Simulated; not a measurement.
## CoSi2 (Fm-3m) under biaxial strain in the (111) plane

Aim: how do the optical modes of CoSi2 (Fm-3m) shift and split under this strain?

Method: DFT PBEsol, scalar-relativistic, plane waves, PAW; PAW set soft_1.

The database entry behind the starting cell differs from later determinations by our own check (0.1 to 0.3 % short, probably kX units), so it need not match the best structure at ambient conditions.

## Step 1: Starting point

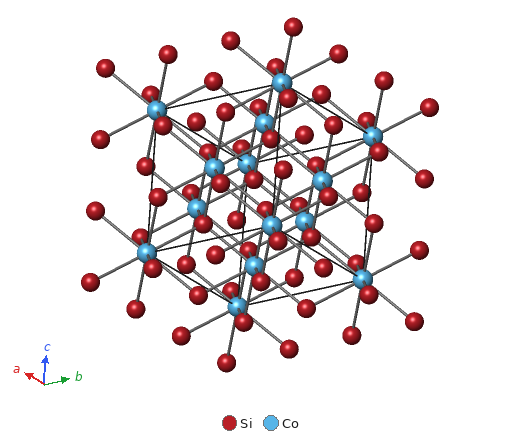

The cell as given, from a free direction (silicon red, cobalt blue). This picture shows the conventional cell, with its axes. Some periodic images of atoms are drawn too.

Structure file:

```cif
data_structure
_symmetry_space_group_name_H-M 'Fm-3m'
_symmetry_Int_Tables_number 225
_cell_length_a 5.3560
_cell_length_b 5.3560
_cell_length_c 5.3560
_cell_angle_alpha 90.000
_cell_angle_beta 90.000
_cell_angle_gamma 90.000
_cell_volume 153.65
loop_
_atom_site_label
_atom_site_type_symbol
_atom_site_symmetry_multiplicity
_atom_site_Wyckoff_symbol
_atom_site_fract_x
_atom_site_fract_y
_atom_site_fract_z
_atom_site_occupancy
Si1 Si 8 c 0.25000 0.75000 0.75000 1
Co1 Co 4 a 0.00000 0.00000 0.00000 1
```

## Step 2: Bringing the structure to rest

The cell and atoms are relaxed, since residual forces and stress would shift the frequencies.

Contents of input.yaml:

```yaml
crystal:
  lattice:
    - [0.0, 2.678, 2.678]
    - [2.678, 0.0, 2.678]
    - [2.678, 2.678, 0.0]
  atoms:
    - { symbol: Si, position: [0.25, 0.25, 0.25] }
    - { symbol: Si, position: [0.75, 0.75, 0.75] }
    - { symbol: Co, position: [0.0, 0.0, 0.0] }
kpoints:
  mp_grid: { grid: [14, 14, 14] }
hamiltonian:
  xc: pbesol
  pseudopotentials: { kind: paw, paw: { folder: soft_1 }, xc_functional: pbe }
scf:
  occupations: { method: gaussian, width: 0.1 }
output:
  forces: true
  stress: true
  eigenvalues: true
  write_density: true
  write_potential: true
  elf: true
  volumetric_format: npy
relax:
  adjacent_minimum: "off"
  f_tol: 0.005
  max_steps: 80
  cell: { stress_tol: 0.05 }
```

Command:

```bash
$ dft run input.yaml --threads 4 --pin off --max-ram 10240MiB --backend cpu --events-out ev --progress --plain --runs-dir out
```

Numbers of over 12 decimals in the logs are rounded to 6 here.

The log of the run:

```text
Engine: dft, x86_64-unknown-linux-gnu
Pseudopotentials: kind: paw
Pseudopotential: Si, paw, valence charge 4, recommended cutoff 420 eV (normal), soft_1/Si.paw
Pseudopotential: Co, paw, valence charge 17, recommended cutoff 420 eV (normal), soft_1/Co.paw
Functional definition: PBEsol
  exchange = pbesol_x
  correlation = pbesol_c
Crystal: 3 atoms, lattice volume = 38.412 Å³
Basis set: ecut = 420 eV, 749 PW (Γ), exchange–correlation on 54×54×54 points (8 copies of the dense FFT grid, shifted against one another)
Bands: 17, of which v1, the nominal top of the filled ones, is band 13 counted from 1 (12 counted from 0)
Symmetry: 48 space group operations
Space group: Fm-3m (ITA 225), of the structure as read, at distance tolerance 3.4e-5 Å
k-points: 104 of 2744
Non-local potential: Si, projectors of the file, l = 0: 2, l = 1: 2, l = 2: 1
Non-local potential: Co, projectors of the file, l = 0: 3, l = 1: 2, l = 2: 3, l = 3: 1
PAW form: soft (Blöchl's): semilocal exchange-correlation on the pseudo side does not see the compensation charge
PAW frozen core: Si, regenerated for the run's functional, and the local potential with it (the file was generated under x = pbe(κ = 0.804, μ = 0.219515), c = pbe(β = 0.066725))
PAW frozen core: Co, regenerated for the run's functional, and the local potential with it (the file was generated under x = pbe(κ = 0.804, μ = 0.219515), c = pbe(β = 0.066725))
PAW one-centre angular grid: Si, 110 points (default); XC on 64 Gauss nodes
PAW one-centre angular grid: Co, 590 points (default); XC on 64 Gauss nodes
Initial density: superposition of atomic densities (chi_scale 0.1, normalization cell, long waves kept (reshape's long-wave potential 0.00 eV rms))
Initial wavefunctions: pseudopotential atomic-orbital guess
Functional: x = pbesol(κ = 0.804, μ = 0.123457), c = pbesol(β = 0.046)
SCF iter   1: F=—  HF=-6338.972903 eV  |F-HF|=—  |Δ(HF+E_count)|=         —  Δρ=1.40e-1  dr2=8.43e0  ethr=3.10e-3  ⟨swp⟩=5.5  Hψ=9161  notcnv=0
preconditioner: auto → Kerker (q_TF=auto, 2.540 Å⁻¹)  [metal: Δε(μ)=0.012 eV  Ē_g=8.735 eV  σ=0.100 eV  W_gap=0.07  n_scr=14 (ndim 8)  ℏωp=24.7 eV  f_vac=0.000  D(μ)=1.20/eV (n_scr^D=14)]
SCF iter   2: F=—  HF=-6338.209462 eV  |F-HF|=—  |Δ(HF+E_count)|=   7.63e-1  Δρ=5.93e-2  dr2=2.11e0  ethr=3.10e-3  ⟨swp⟩=2.5  Hψ=3549  notcnv=0  defer=41
SCF iter   3: F=—  HF=-6337.742307 eV  |F-HF|=—  |Δ(HF+E_count)|=   4.67e-1  Δρ=2.11e-2  dr2=2.40e-1  ethr=3.10e-3  ⟨swp⟩=2.2  Hψ=3052  notcnv=0  defer=41
SCF iter   4: F=—  HF=-6337.713230 eV  |F-HF|=—  |Δ(HF+E_count)|=   2.91e-2  Δρ=9.55e-3  dr2=2.56e-2  ethr=9.60e-4  ⟨swp⟩=2.0  Hψ=3000  notcnv=0  defer=39
SCF iter   5: F=—  HF=-6337.712333 eV  |F-HF|=—  |Δ(HF+E_count)|=   8.97e-4  Δρ=3.26e-3  dr2=5.33e-3  ethr=1.02e-4  ⟨swp⟩=1.1  Hψ=1829  notcnv=0  defer=39
SCF iter   6: F=—  HF=-6337.711629 eV  |F-HF|=—  |Δ(HF+E_count)|=   7.04e-4  Δρ=7.70e-4  dr2=4.06e-4  ethr=2.13e-5  ⟨swp⟩=1.1  Hψ=1766  notcnv=0  defer=39
SCF iter   7: F=—  HF=-6337.711637 eV  |F-HF|=—  |Δ(HF+E_count)|=   8.21e-6  Δρ=1.45e-4  dr2=1.34e-5  ethr=1.62e-6  ⟨swp⟩=2.4  Hψ=2538  notcnv=0  defer=39
SCF iter   8: F=—  HF=-6337.711630 eV  |F-HF|=—  |Δ(HF+E_count)|=   7.42e-6  Δρ=1.57e-5  dr2=1.59e-7  ethr=5.35e-8  ⟨swp⟩=2.1  Hψ=2195  notcnv=0  defer=39
SCF iter   9: F=-6337.711630 eV  HF=-6337.711630 eV  |F-HF|=2.00e-9  |Δ(HF+E_count)|=   3.52e-8  Δρ=2.90e-6  dr2=2.74e-9  ethr=4.00e-10  ⟨swp⟩=10.3  Hψ=12269  notcnv=0
SCF 1 converged in 9 iterations: F = -6337.711630 eV  dr2 = 2.74e-9
  greatest PAW one-centre occupation: 1.000 electrons in one spin orbital (limit 2), on the Co atom at site 2 (counted from 0), in its partial waves of l = 1
relax step   1: F+E_penalty+E_count = -6337.71162969 eV  Δ(F+E_penalty+E_count) = +0.000e0 eV  max|allowed force component| = 3.084e-17 eV/Å  Δτ_max = 0.0000 Å  P = -4.471 GPa  Ω = 38.412 Å³  (9 SCF iters, dr2 threshold 1.00e-7 eV, accepted)
Crystal: 3 atoms, lattice volume = 37.863 Å³
Basis set: ecut = 420 eV, 725 PW (Γ), exchange–correlation on 54×54×54 points (8 copies of the dense FFT grid, shifted against one another)
Initial density: handed on by an earlier stage of this run
Initial wavefunctions: those handed on with the density
iter 1 solved again at ethr=2.96e-6 eV; its pass at ethr=3.10e-3 eV (dr2=7.39e-4 eV) is discarded
SCF iter   1: F=—  HF=-6337.722904 eV  |F-HF|=—  |Δ(HF+E_count)|=         —  Δρ=1.23e-3  dr2=7.91e-4  ethr=2.96e-6  ⟨swp⟩=1.5  Hψ=10266  notcnv=0
preconditioner: auto → Kerker (q_TF=auto, 2.546 Å⁻¹)  [metal: Δε(μ)=0.090 eV  Ē_g=8.269 eV  σ=0.100 eV  W_gap=0.40  n_scr=14 (ndim 8)  ℏωp=24.9 eV  f_vac=0.000  D(μ)=1.03/eV (n_scr^D=8)]
SCF iter   2: F=—  HF=-6337.722819 eV  |F-HF|=—  |Δ(HF+E_count)|=   8.51e-5  Δρ=7.86e-4  dr2=3.69e-4  ethr=2.96e-6  ⟨swp⟩=1.0  Hψ=1768  notcnv=0
SCF iter   3: F=—  HF=-6337.722732 eV  |F-HF|=—  |Δ(HF+E_count)|=   8.72e-5  Δρ=1.96e-4  dr2=2.10e-5  ethr=1.48e-6  ⟨swp⟩=1.8  Hψ=2367  notcnv=0
SCF iter   4: F=—  HF=-6337.722723 eV  |F-HF|=—  |Δ(HF+E_count)|=   8.74e-6  Δρ=1.10e-4  dr2=4.15e-6  ethr=8.40e-8  ⟨swp⟩=2.1  Hψ=2310  notcnv=0
SCF iter   5: F=—  HF=-6337.722724 eV  |F-HF|=—  |Δ(HF+E_count)|=   6.61e-7  Δρ=3.40e-5  dr2=5.54e-7  ethr=1.66e-8  ⟨swp⟩=1.0  Hψ=1768  notcnv=0
SCF iter   6: F=-6337.722724 eV  HF=-6337.722724 eV  |F-HF|=3.97e-10  |Δ(HF+E_count)|=   1.21e-7  Δρ=7.44e-6  dr2=2.58e-8  ethr=1.20e-9  ⟨swp⟩=8.9  Hψ=11223  notcnv=0
SCF 2 converged in 6 iterations: F = -6337.722724 eV  dr2 = 2.58e-8
relax step   2: F+E_penalty+E_count = -6337.72272372 eV  Δ(F+E_penalty+E_count) = -1.109e-2 eV  max|allowed force component| = 4.009e-17 eV/Å  Δτ_max = 0.0000 Å  P = -1.884 GPa  Ω = 37.863 Å³  energy of the carried Pulay correction = +1.581e-4 eV  (6 SCF iters, dr2 threshold 3.00e-7 eV, accepted)
Crystal: 3 atoms, lattice volume = 37.474 Å³
iter 1 solved again at ethr=1.74e-6 eV; its pass at ethr=3.10e-3 eV (dr2=4.35e-4 eV) is discarded
SCF iter   1: F=—  HF=-6337.725145 eV  |F-HF|=—  |Δ(HF+E_count)|=         —  Δρ=8.89e-4  dr2=4.06e-4  ethr=1.74e-6  ⟨swp⟩=2.0  Hψ=10278  notcnv=0
preconditioner: auto → Kerker (q_TF=auto, 2.550 Å⁻¹)  [metal: Δε(μ)=0.092 eV  Ē_g=8.343 eV  σ=0.100 eV  W_gap=0.41  n_scr=14 (ndim 8)  ℏωp=25.0 eV  f_vac=0.000  D(μ)=1.02/eV (n_scr^D=8)]
SCF iter   2: F=—  HF=-6337.725104 eV  |F-HF|=—  |Δ(HF+E_count)|=   4.14e-5  Δρ=5.71e-4  dr2=1.91e-4  ethr=1.62e-6  ⟨swp⟩=1.0  Hψ=1768  notcnv=0
SCF iter   3: F=—  HF=-6337.725046 eV  |F-HF|=—  |Δ(HF+E_count)|=   5.81e-5  Δρ=1.40e-4  dr2=1.06e-5  ethr=7.64e-7  ⟨swp⟩=1.8  Hψ=2375  notcnv=0
SCF iter   4: F=—  HF=-6337.725047 eV  |F-HF|=—  |Δ(HF+E_count)|=   7.84e-7  Δρ=8.16e-5  dr2=2.21e-6  ethr=4.25e-8  ⟨swp⟩=2.1  Hψ=2343  notcnv=0
iter 5 did not close the SCF: its close was put off for the readings that it lacked (scf_convergence_deferred on its scf_iter line)
SCF iter   5: F=-6337.725047 eV  HF=-6337.725047 eV  |F-HF|=1.48e-8  |Δ(HF+E_count)|=   3.35e-7  Δρ=2.40e-5  dr2=2.83e-7  ethr=8.83e-9  ⟨swp⟩=1.0  Hψ=1768  notcnv=0
SCF iter   6: F=-6337.725047 eV  HF=-6337.725047 eV  |F-HF|=3.90e-10  |Δ(HF+E_count)|=   6.45e-8  Δρ=5.56e-6  dr2=1.43e-8  ethr=1.13e-9  ⟨swp⟩=6.3  Hψ=10571  notcnv=0
SCF 3 converged in 6 iterations: F = -6337.725047 eV  dr2 = 1.43e-8
relax step   3: F+E_penalty+E_count = -6337.72504709 eV  Δ(F+E_penalty+E_count) = -2.323e-3 eV  max|allowed force component| = 1.049e-16 eV/Å  Δτ_max = 0.0000 Å  P = +0.085 GPa  Ω = 37.474 Å³  energy of the carried Pulay correction = +2.717e-4 eV  (6 SCF iters, dr2 threshold 3.00e-7 eV, accepted)
[...]
relax step   4: F+E_penalty+E_count = -6337.72504663 eV  Δ(F+E_penalty+E_count) = +4.564e-7 eV  max|allowed force component| = 8.943e-17 eV/Å  Δτ_max = 0.0000 Å  P = +0.000 GPa  Ω = 37.490 Å³  energy of the carried Pulay correction = +2.670e-4 eV  (6 SCF iters, accepted)
Initial wavefunctions: pseudopotential atomic-orbital guess (no wavefunctions were taken with the density)
iter 1 solved again at ethr=8.16e-7 eV; its pass at ethr=3.10e-3 eV (dr2=2.04e-4 eV) is discarded
SCF iter   1: F=—  HF=-6337.724789 eV  |F-HF|=—  |Δ(HF+E_count)|=         —  Δρ=2.68e-5  dr2=3.49e-8  ethr=8.16e-7  ⟨swp⟩=3.1  Hψ=13650  notcnv=0
eigensolver tolerance schedule: the retry pair's looser diagonalisation over-reported the residual by 5846.69 of it (diagonalisation noise at an unbounded share of the residual, at the tolerance the schedule requests for it); recorded, not acted on — ethr = c·dr2/N_el stays at c = 1.0e-1
SCF iter   2: F=—  HF=-6337.724779 eV  |F-HF|=—  |Δ(HF+E_count)|=   1.02e-5  Δρ=2.02e-5  dr2=7.32e-8  ethr=1.39e-10  ⟨swp⟩=2.6  Hψ=3365  notcnv=0
SCF iter   3: F=—  HF=-6337.724779 eV  |F-HF|=—  |Δ(HF+E_count)|=  9.38e-10  Δρ=4.22e-6  dr2=2.11e-9  ethr=1.39e-10  ⟨swp⟩=1.7  Hψ=2136  notcnv=0
SCF iter   4: F=—  HF=-6337.724779 eV  |F-HF|=—  |Δ(HF+E_count)|=  5.58e-10  Δρ=1.05e-6  dr2=1.88e-10  ethr=8.44e-12  ⟨swp⟩=2.1  Hψ=2509  notcnv=0
SCF iter   5: F=—  HF=-6337.724779 eV  |F-HF|=—  |Δ(HF+E_count)|=  1.33e-10  Δρ=4.12e-7  dr2=4.58e-11  ethr=1.00e-12  ⟨swp⟩=1.1  Hψ=1933  notcnv=0
SCF iter   6: F=-6337.724779 eV  HF=-6337.724779 eV  |F-HF|=0.00e0  |Δ(HF+E_count)|=  1.82e-12  Δρ=9.86e-8  dr2=2.88e-12  ethr=1.00e-12  ⟨swp⟩=5.3  Hψ=6830  notcnv=0
SCF 5 converged in 6 iterations: F = -6337.724779 eV  dr2 = 2.88e-12
relax step   5: F+E_penalty+E_count = -6337.72477855 eV  Δ(F+E_penalty+E_count) = +2.681e-4 eV  max|allowed force component| = 1.480e-16 eV/Å  Δτ_max = 0.0000 Å  P = +0.003 GPa  Ω = 37.490 Å³  stress off target by 2.92e-3 GPa  SCF on the basis re-selected at this cell (its energy is not comparable with the rows above)  (6 SCF iters)
basis re-selected at this cell: Δ(F+E_penalty+E_count) = +2.681e-4 eV, ΔP = +0.003 GPa vs the last step (what re-selecting the basis moved, of the pressure what is left beyond the Pulay correction that the steps carried, after the strain that the cell walked since its last selection, with what the two solves' SCF thresholds leave and, on support functions, any second-order correction that the steps lacked; it is no m [...]
SCF converged after 6 iterations
Free energy (F): -6337.724779 eV
Harris-Foulkes:  -6337.724779 eV  (|F-HF|=0.00e0)
Internal energy: -6337.719665 eV  (E = F + TS)
E sigma→0 (E₀):  -6337.722222 eV
Entropy (-TS):   -0.005114 eV (-1.705 meV/atom)
Fermi energy:    13.182152 eV
--- Per-component energies (eV) ---
  E_band       = -277.305279
  E_kinetic    = 385.889935
  E_local      = -3883.204834  (includes V_loc(G=0)·N_el)
  E_nonlocal   = 481.162434
  E_hartree    = 1760.951915
  E_xc         = -208.815467
  E_vxc        = -221.187919  (∫ρ·V_xc dr)
  E_paw        = -2536.623723  (= ΣΔE_a)
  E_vpaw       = -561.868615  (= ΣTr[D̂ρ^β])
  E_aug_tail   = 0.000013  (compensation charges beyond the density's cutoff)
  E_ewald      = -2337.331479
  E_core_change = 0.251541  (= ΣΔE_core)
  E_smearing   = -0.005114  (= −TS)
  E_closure    = -0.000000  (closes the sum)
  Σ components = -6337.724779   (vs F -6337.724779, Δ=0.00e0)
--- Forces (eV/Å), atoms counted from 1 ---
  atom   1  Si     0.00000000     0.00000000     0.00000000
  atom   2  Si    -0.00000000    -0.00000000    -0.00000000
  atom   3  Co     0.00000000    -0.00000000     0.00000000
  max |Σ_I F_I| component: 3.24e-17 eV/Å
--- Stress (GPa, compression-positive) ---
        0.002920      -0.000000      -0.000000
       -0.000000       0.002920      -0.000000
       -0.000000      -0.000000       0.002920
  P = ⅓ Tr σ = 0.0029 GPa (0.029 kbar)
--- Band table (eV; the first three rows and the last of 104) ---
  k-point 0: bands = [... 9 lower, 11.1793, 14.1813, 16.5892, 16.5892, 16.5892, 16.7069, 16.7069, 16.7069]
  k-point 1: bands = [... 9 lower, 11.1544, 14.2287, 15.3834, 15.9914, 15.9914, 17.3394, 17.3394, 17.9927]
  k-point 2: bands = [... 9 lower, 11.0946, 13.6832, 15.0370, 15.3580, 15.3580, 17.7023, 17.7023, 18.4057]
  k-point 103: bands = [... 9 lower, 10.9051, 11.1293, 11.6527, 12.4396, 16.3528, 17.5761, 18.4570, 20.4280]
--- Relaxed structure (4 steps of the walk, 4 accepted, 1 SCFs on fresh bases) ---
  F+E_penalty+E_count = -6337.72477855 eV   max|allowed force component| = 1.480e-16 eV/Å   (the final SCF, on the basis selected at the relaxed cell)
  cell:  # Å, volume = 37.4899 Å³
    - [0, 2.656408, 2.656408]
    - [2.656408, 0, 2.656408]
    - [2.656408, 2.656408, 0]
  atoms:
    - { symbol: Si, position: [0.25, 0.25, 0.25] }
    - { symbol: Si, position: [0.75, 0.75, 0.75] }
    - { symbol: Co, position: [0, 0, 0] }
```

The job ended after 24 s (4 threads of Intel Xeon at 2.50GHz (Skylake/Cascade Lake), shared host; peak memory 0.42 GiB; 47 s of CPU time).

This run has no spin polarisation, although Co can carry a moment.

The steps of the relaxation:

| step | energy less that of the first step (eV) | largest force component (eV/Å) | pressure (GPa) | volume (Å³) |
| --- | --- | --- | --- | --- |
| 1 | 0.0000 | 0.0000 | -4.47 | 38.41 |
| 2 | -0.0111 | 0.0000 | -1.88 | 37.86 |
| 3 | -0.0134 | 0.0000 | 0.08 | 37.47 |
| 4 | -0.0134 | 0.0000 | 0.00 | 37.49 |
| 5* | -0.0131 | 0.0000 | 0.00 | 37.49 |

Relaxation steps marked * repeat the geometry before them on a plane-wave basis chosen anew for their cell, so energy and pressure can jump there.

Forces are held to the 48 operations that the run works with; a distortion that breaks them can't arise in this run.

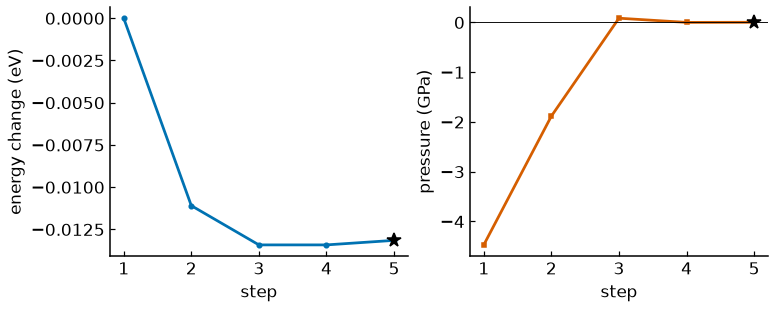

Energy and pressure along the relaxation. Stars mark steps on a basis chosen anew.

| conventional cell, symmetrised | before | after | change |
| --- | --- | --- | --- |
| a (Å) | 5.356 | 5.313 | -0.8 % |
| b (Å) | 5.356 | 5.313 | -0.8 % |
| c (Å) | 5.356 | 5.313 | -0.8 % |
| volume (Å³/atom) | 12.80 | 12.50 | -2.4 % |

The relaxed structure:

```xyz
3
Lattice="0.0000 2.6564 2.6564 2.6564 0.0000 2.6564 2.6564 2.6564 0.0000" Properties=species:S:1:pos:R:3 pbc="T T T"
Si    1.3282    1.3282    1.3282
Si    3.9846    3.9846    3.9846
Co    0.0000    0.0000    0.0000
```

Numbers from this step:

* pressure: 0.002920 GPa
* volume per atom: 12.50 Å³
* gap on the k-mesh: 0 eV

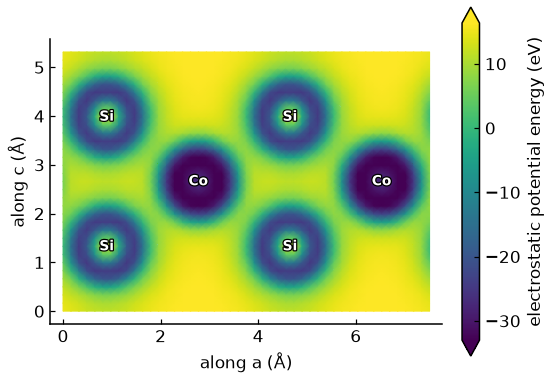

Electrostatic potential energy in the ac plane of a cell with a along [110], b along [-110] and c along [001] of the cube at fractional y = 0.000, with atoms of Si and Co within 0.2 Å of it. With pseudopotentials it is smooth inside the atoms' cores, unlike the true potential. The map starts off the cell's origin, so that atoms lie inside it.

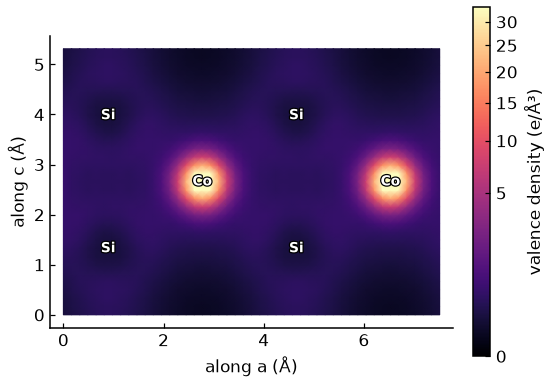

Valence density in the ac plane of a cell with a along [110], b along [-110] and c along [001] of the cube at fractional y = 0.000, with atoms of Si and Co within 0.2 Å of it. It is the smooth field of the valence electrons, not physical close to the nuclei. The map starts off the cell's origin, so that atoms lie inside it. The colour scale is stretched toward low values.

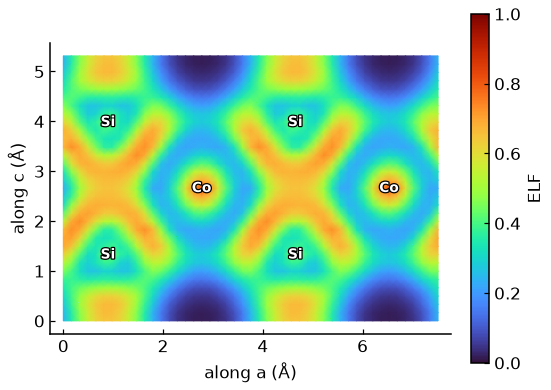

ELF in the ac plane of a cell with a along [110], b along [-110] and c along [001] of the cube at fractional y = 0.000, with atoms of Si and Co within 0.2 Å of it. It is the smooth field of the valence electrons, not physical close to the nuclei. The map starts off the cell's origin, so that atoms lie inside it.

In this step the volume went from 12.80 to 12.50 Å³/atom.

## Step 3: Tight relaxation

Phonons need small forces and stress, so the relaxation is finished with tight tolerances on 16×16×16 k points.

Contents of input.yaml:

```yaml
crystal:
  lattice:
    - [0.0, 2.656408274, 2.656408274]
    - [2.656408274, 0.0, 2.656408274]
    - [2.656408274, 2.656408274, 0.0]
  atoms:
    - { symbol: Si, position: [0.25, 0.25, 0.25] }
    - { symbol: Si, position: [0.75, 0.75, 0.75] }
    - { symbol: Co, position: [0.0, 0.0, 0.0] }
kpoints:
  mp_grid: { grid: [16, 16, 16] }
hamiltonian:
  xc: pbesol
  pseudopotentials: { kind: paw, paw: { folder: soft_1 }, xc_functional: pbe }
scf:
  occupations: { method: methfessel_paxton, width: 0.2 }
output:
  forces: true
  stress: true
  eigenvalues: true
relax:
  adjacent_minimum: "off"
  f_tol: 0.001
  max_steps: 60
  cell: { stress_tol: 0.01 }
```

The log of the run:

```text
[...]
Crystal: 3 atoms, lattice volume = 37.490 Å³
Basis set: ecut = 420 eV, 725 PW (Γ), exchange–correlation on 54×54×54 points (8 copies of the dense FFT grid, shifted against one another)
Bands: 17, of which v1, the nominal top of the filled ones, is band 13 counted from 1 (12 counted from 0)
Symmetry: 48 space group operations
[...]
k-points: 145 of 4096
[...]
k-point 144: bands = [... 9 lower, 10.7892, 11.1326, 11.6582, 12.4727, 16.9269, 16.9269, 18.9635, 19.8477]
--- Relaxed structure (3 steps of the walk, 3 accepted, 1 SCFs on fresh bases) ---
[...]
cell:  # Å, volume = 37.4843 Å³
    - [0, 2.656275, 2.656275]
    - [2.656275, 0, 2.656275]
    - [2.656275, 2.656275, 0]
  atoms:
    - { symbol: Si, position: [0.25, 0.25, 0.25] }
    - { symbol: Si, position: [0.750000, 0.750000, 0.750000] }
    - { symbol: Co, position: [0, 0, 0] }
[key lines of the parts left out:]
SCF converged after 9 iterations
Free energy (F): -6337.721802 eV
Fermi energy:    13.149055 eV
P = ⅓ Tr σ = 0.0001 GPa (0.001 kbar)
```

Elapsed: 22 s, on 4 threads; peak memory 0.43 GiB; 47 s of CPU time.

Little changed from the start: no atom moved by 0.005 Å and no cell edge by 0.1 %.

This step gave:

```yaml
pressure: 9.37e-5 GPa
volume_per_atom: 12.49 Å³
```

The forces vanish by symmetry and the pressure is 0.000 GPa, within the tolerances set. The cell now holds 12.49 Å³/atom.

[end of part 1 of 3]

[Logs are printed without paths, hosts, clocks, repeated set-up lines and the standing remarks that a program may print on its own settings, such as how far it seeks lower states.]

[Hosts, paths, dates, database ids (printed as entryN), source tags and the programs' standing remarks are cut or masked in the printed files.]
